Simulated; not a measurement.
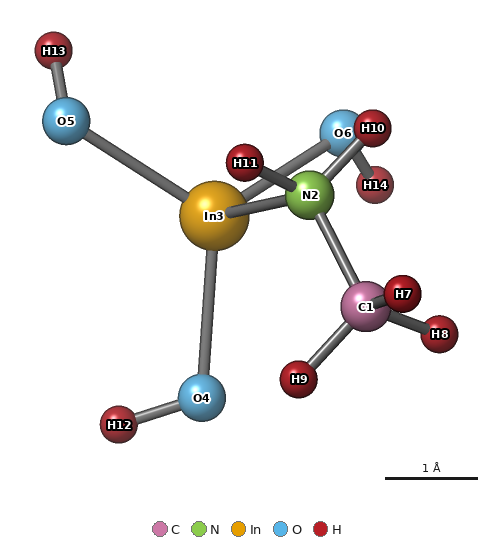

The input geometry (ball-and-stick view, seen at a tilt; atoms are numbered from 1 in the order of the input). Sticks mark near contacts.

# Single-point calculation of CH₈InNO₃

- system: CH₈InNO₃, SMILES C[NH2+][In-]([OH])([OH])[OH]
- method: RKS PBE/STO-3G

Some settings of this run were made unusual or wrong on purpose. The geometry comes from this level: PBE0-D4/def2-TZVP.

Input:
```yaml
crystal:
  periodic: [false, false, false]
  atoms:
    - {symbol: C, position_ang: [0.267083, -1.512934, 1.249401]}
    - {symbol: N, position_ang: [0.920237, -0.668901, 0.240454]}
    - {symbol: In, position_ang: [-0.412150, 0.945499, -0.698622]}
    - {symbol: O, position_ang: [-1.891768, 0.940623, 0.651467]}
    - {symbol: O, position_ang: [0.968553, 2.393510, -0.573961]}
    - {symbol: O, position_ang: [-0.689658, 0.018324, -2.451486]}
    - {symbol: H, position_ang: [0.966370, -2.201490, 1.729790]}
    - {symbol: H, position_ang: [-0.525271, -2.087297, 0.770400]}
    - {symbol: H, position_ang: [-0.200047, -0.875506, 1.998552]}
    - {symbol: H, position_ang: [1.273276, -1.230627, -0.527514]}
    - {symbol: H, position_ang: [1.711583, -0.167900, 0.632133]}
    - {symbol: H, position_ang: [-1.984095, 1.792704, 1.082670]}
    - {symbol: H, position_ang: [1.200131, 2.757241, -1.430832]}
    - {symbol: H, position_ang: [-1.617343, -0.132445, -2.643554]}
basis:
  gaussian: {orbitals: STO-3G, final_grid: {core_spheres: 1, valence_spheres: 1, degree: 1}}
hamiltonian: {xc: {name: PBE}}
accuracy: high
```

Hardware: 4 threads of Arm Neoverse V1, 23 GiB of memory available, shared host.

Launched with:
```bash
dft run in.yaml --threads 4 --pin off --events-out ev --progress --plain --max-ram 11315MiB
```

Log:
```
Functional definition: PBE
  name "PBE"
  cite "Perdew, Burke & Ernzerhof, Phys. Rev. Lett. 77, 3865 (1996) doi:10.1103/PhysRevLett.77.3865"
  parent pbe
  parameter kappa = 0.804
  parameter beta = 0.06672455060314922
  exchange = pbe_x(kappa = kappa, mu = beta*pi^2/3)
  correlation = pbe_c(beta = beta)
1293 factors; integrals over basis functions are off by at most 4.3e-9 eV
mean field evaluation 1: about -163340.9779 eV, gradient 3.9e1 eV
mean field evaluation 2: about -163324.3954 eV, gradient 7.9e1 eV
mean field evaluation 4: about -163346.8108 eV, gradient 4.3e0 eV
mean field evaluation 8: about -163302.3270 eV, gradient 7.1e1 eV
mean field evaluation 16: about -163360.1949 eV, gradient 1.2e1 eV
mean field evaluation 32: about -163340.3522 eV, gradient 4.6e1 eV
mean field evaluation 64: about -163360.0694 eV, gradient 1.2e1 eV
mean field -163367.32927718 eV, -6003.6386165835 hartree, gradient 2.7e-8 eV, S^2 0.000000; 2 other end points of the search recorded, 0 dependent functions left out
reference -163367.32927879 eV, -6003.6386166424 hartree; 47, 47 occupied and 13, 13 virtual orbitals, 1293 factors
Total energy: -163367.32927879 eV, -6003.6386166424 hartree
```

Outcome:

```json
{"quantity": "outcome", "value": "converged"}
{"quantity": "total energy", "value": "−163367.3293 eV"}
{"quantity": "SCF solution under orbital rotations", "value": "stable"}
{"quantity": "wall time", "value": "1.4 s (CPU time 4.5 s)"}
{"quantity": "peak memory", "value": "0.7 GiB"}
```

Diagnosis:

A setting was made wrong on purpose: grid. The run converged all the same; its numbers are those of the faulty input and shouldn't be used.
